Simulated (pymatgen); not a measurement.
# Replacing V by P in Na₃VF₆: what the powder lines tell

Na₃VF₆, cubic, space group Fm3̄m (No. 225), with a = 8.251 Å (computed by DFT). Kinematic patterns for X-rays of 0.8266 Å, with 10 %, 30 % and 50 % of the V atoms replaced at random by P. Each pattern is scaled to its strongest line.

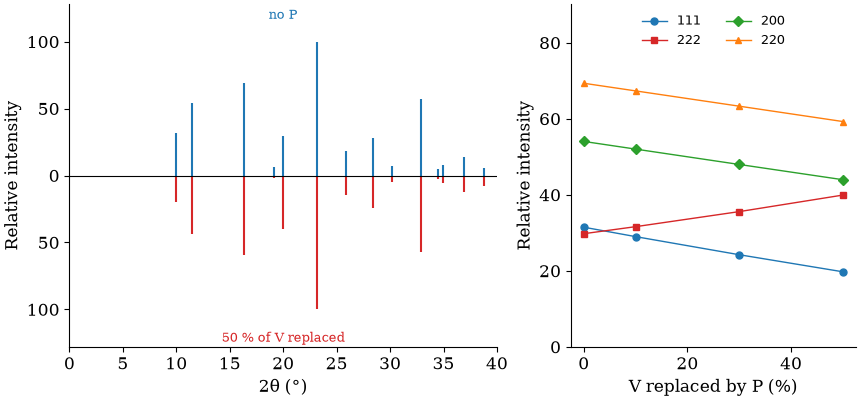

(111) at 9.96° changes most, from 31 % of the strongest line to 20 %. P has 15 electrons, V 23, so the site scatters X-rays less strongly, and lines in which it adds to or cancels the other atoms grow or fade. The cell was kept fixed, so the lines stay where they are; in a real solid solution the lattice constants would change too and shift them. The run says nothing on whether this crystal structure is the stable one.

Wall times of the underlying runs (pymatgen, X-ray powder pattern, Na3VF6): 4 runs, 1.8 to 1.9 s each, on 1 thread of Arm Neoverse V1, shared host.
